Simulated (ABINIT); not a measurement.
# SnS2 (Berndtite-2T): G0W0 in ABINIT against the screening cutoff in the self-energy, part 2 of 2

Wanted: the cheapest screening cutoff in the self-energy that holds the gap of SnS2 (Berndtite-2T).

ABINIT 10.8.3; PBE and many-body steps on it, plane waves. Known limits of the many-body steps: not at the basis limit; exchange with frozen shells missing; no spin-orbit coupling; coarse k mesh.

So far. Step 5 (3.5 Ha): The gap on the mesh goes from 1.89 eV to 2.56 eV, a correction of +0.67 eV. Step 6 (5 Ha): Against the run before, the gap moves by +0.062 eV.

The database entry behind the starting cell differs from later determinations by our own check (c about 0.5 % short), so it need not match the best structure at ambient conditions.

### Step 7. 7.5 Ha

Level of this step: G0W0 on PBE, plane waves, norm-conserving pseudopotentials (ABINIT).

The input, run.abi:

```
acell 3*1.0 Angstrom
rprim 
  3.639000000016 -0.000000000004 0.000000000000
  -1.819500000005 3.151466444388 0.000000000000
  0.000000000000 0.000000000000 5.868000000000
ntypat 2
znucl 50 16
natom 3
typat 1 2 2
xred 
  0.000000000000 0.000000000000 0.000000000000
  0.333333333333 0.666666666667 0.250000000000
  0.666666666667 0.333333333333 0.750000000000
pp_dirpath "pseudos"
pseudos "Sn.upf, S.upf"
ecut 32
ngkpt 3 3 2
nshiftk 1
shiftk 0 0 0
kptopt 1
chksymbreak 0
istwfk *1
occopt 1
irdwfk 1
optdriver 4
nband 445
gwcalctyp 0
ecutsigx 32
symsigma 1
nkptgw 2
kptgw 
  0.0000000000 0.0000000000 0.0000000000
  0.3333333333 0.0000000000 0.5000000000
bdgw 
  11 15
  12 15
ecuteps 7.5
irdscr 1
ppmodel 1
indata_prefix "in"
outdata_prefix "out"
tmpdata_prefix "tmp"
```

Launch:

```
$ OMP_NUM_THREADS=1 mpirun -n 8 abinit run.abi > log
```

What it wrote:

```text
.Version 10.8.3 of ABINIT. v10.8.2 released Aug 2026.

 Symmetries : space group P-3 m 1 (#164); Bravais hP (primitive hexag.)
[... echo of the input left out ...]
== DATASET  1 ==================================================================
-   mpi_nproc: 8, omp_nthreads: 1 (-1 if OMP is not activated)

--- !DatasetInfo
iteration_state: {dtset: 1, }
dimensions: {natom: 3, nkpt: 6, mband: 445, nsppol: 1, nspinor: 1, nspden: 1, mpw: 3959, }
cutoff_energies: {ecut:  32.0, pawecutdg:  -1.0, }
[...]
Band     E0 <VxcDFT>   SigX SigC(E0)      Z dSigC/dE  Sig(E)    E-E0       E
[...]
14   5.663 -12.432  -8.731  -3.655   0.791  -0.265 -12.396   0.036   5.699
       15   8.753 -10.737  -6.262  -4.425   0.798  -0.253 -10.697   0.039   8.792

== END DATASET(S) ==============================================================
================================================================================

 -outvars: echo values of variables after computation  --------
           etotal      0.0000000000E+00
            nband         445
             nkpt           6
          spgroup         164
 [... the other variables as echoed above ...]

 Calculation completed.
```

It took 83 s on 8 MPI ranks of Intel Xeon Platinum 8488C (Sapphire Rapids), shared host; peak memory 2.5 GiB.

Numbers from this step:

```yaml
g0w0_gap_on_the_points_computed: 2.662 eV
starting_gap_on_the_mesh: 1.890 eV
k_of_the_valence_top: 0, 0, 0
k_of_the_conduction_bottom: 0.3333, 0, 0.5
least_direct_g0w0_gap_on_the_computed_points: 2.736 eV
```

Against the run before, the gap moves by +0.036 eV.

### Step 8. 10 Ha

Changes to run.abi since step 7:

```diff
@@ -36,3 +36,3 @@
   12 15
-ecuteps 7.5
+ecuteps 10
 irdscr 1
```

What it wrote:

```text
.Version 10.8.3 of ABINIT. v10.8.2 released Aug 2026.

 Symmetries : space group P-3 m 1 (#164); Bravais hP (primitive hexag.)
[... echo of the input left out ...]
== DATASET  1 ==================================================================
-   mpi_nproc: 8, omp_nthreads: 1 (-1 if OMP is not activated)

--- !DatasetInfo
iteration_state: {dtset: 1, }
dimensions: {natom: 3, nkpt: 6, mband: 445, nsppol: 1, nspinor: 1, nspden: 1, mpw: 3959, }
cutoff_energies: {ecut:  32.0, pawecutdg:  -1.0, }
[...]
Band     E0 <VxcDFT>   SigX SigC(E0)      Z dSigC/dE  Sig(E)    E-E0       E
[...]
14   5.663 -12.432  -8.731  -3.676   0.790  -0.265 -12.413   0.019   5.682
       15   8.753 -10.737  -6.262  -4.438   0.798  -0.253 -10.708   0.029   8.782

== END DATASET(S) ==============================================================
================================================================================

 -outvars: echo values of variables after computation  --------
           etotal      0.0000000000E+00
            nband         445
             nkpt           6
          spgroup         164
 [... the other variables as echoed above ...]

 Calculation completed.
```

Wall time 1.9 min (8 MPI ranks); peak memory 3.3 GiB; 15 min of CPU time.

This step gave:

| Property | Result |
| --- | --- |
| G0W0 gap on the points computed | 2.667 eV |
| starting gap on the mesh | 1.890 eV |
| k of the valence top | 0, 0, 0 |
| k of the conduction bottom | 0.3333, 0, 0.5 |
| least direct G0W0 gap on the computed points | 2.735 eV |

Against the run before, the gap moves by +0.005 eV.

### Step 9. The runs together

Times are wall times on 8 MPI ranks of Intel Xeon Platinum 8488C (Sapphire Rapids), shared host, good to a factor of about two. A run's time includes the screening step that it read.

```tsv
run	mesh	bands	screening cutoff (eV)	DFT gap (eV)	gap on the mesh (eV)	direct (eV)	ε∞ used	time
1 Ha	3×3×2	445	27.2	1.890	2.555	2.607	11.00	2.2 min
2 Ha	3×3×2	445	54.4	1.890	2.520	2.578	11.00	2.2 min
3.5 Ha	3×3×2	445	95.2	1.890	2.564	2.672	11.00	2.3 min
5 Ha	3×3×2	445	136.1	1.890	2.626	2.716	11.00	2.5 min
7.5 Ha	3×3×2	445	204.1	1.890	2.662	2.736	11.00	3.5 min
10 Ha	3×3×2	445	272.1	1.890	2.667	2.735	11.00	4 min
```

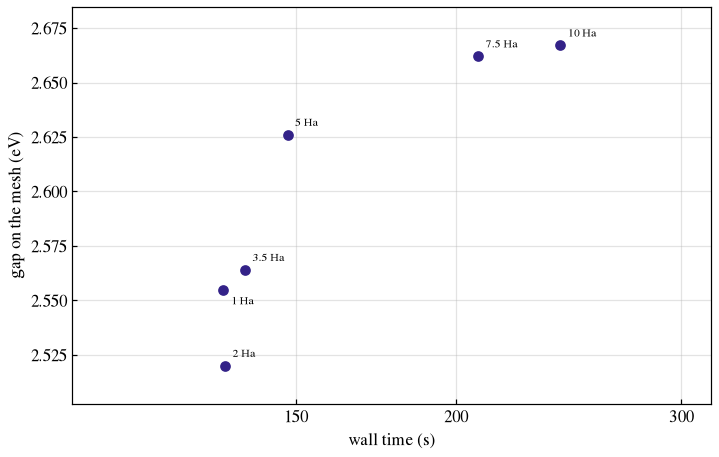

Result against wall time.

### Step 10. What came out

```json
{
  "1 Ha": "2.555 eV",
  "2 Ha": "2.520 eV",
  "3.5 Ha": "2.564 eV",
  "5 Ha": "2.626 eV",
  "7.5 Ha": "2.662 eV",
  "10 Ha": "2.667 eV",
  "known limits": "not at the basis limit; exchange with frozen shells missing; no spin-orbit coupling; coarse k mesh"
}
```

What this shows: The setting moved: screening cutoff in the self-energy. From 1 Ha to 10 Ha the gap moves by +0.11 eV, not steadily: it passes through 2.52 eV. It holds to 0.03 eV from 7.5 Ha on. Bands and screening cutoff are coupled, so a series along one setting does not show full convergence. Bands and cutoff are finite, so the gap is not at the basis limit. The miss can reach some tenths of an eV and take either sign; the mesh is an error of its own. In the G0W0 runs levels were corrected at 2 k points alone, so a gap called «on the mesh» is the least over those, and an edge elsewhere would be missed. The 3×3×2 mesh is coarse for this cell, which bears on the long-range parts of exchange and screening. The norm-conserving file of at least one element keeps a d shell over frozen s and p shells of the same row. Exchange with those shells is missing from the self-energy, an error of 0.3 to 0.9 eV in cases checked, whose sign depends on which edge lies on those atoms. The many-body steps are scalar-relativistic: spin-orbit coupling is not in them.

[Paths, hosts, dates, memory and timing lines, banners, echoed tables and standing remarks are left out of the program output.]

[Logs are printed without paths, hosts, clocks, repeated set-up lines and the standing remarks that a program may print on its own settings, such as how far it seeks lower states.]

[Runs of the session that timed out or met a known fault of the program may be left out.]

[Hosts, paths, dates, database ids (printed as entryN), source tags and the programs' standing remarks are cut or masked in the printed files.]

[G0W0 gaps are taken among the corrected bands and points alone; a level outside them can change the order at an edge.]

[Where the unnamed code stands beside ABINIT at settings called matched, ABINIT's density can come from a denser mesh and the files from another edition; pairs whose starting gaps differed by over 0.03 eV were left out, so agreement reads better than it is.]
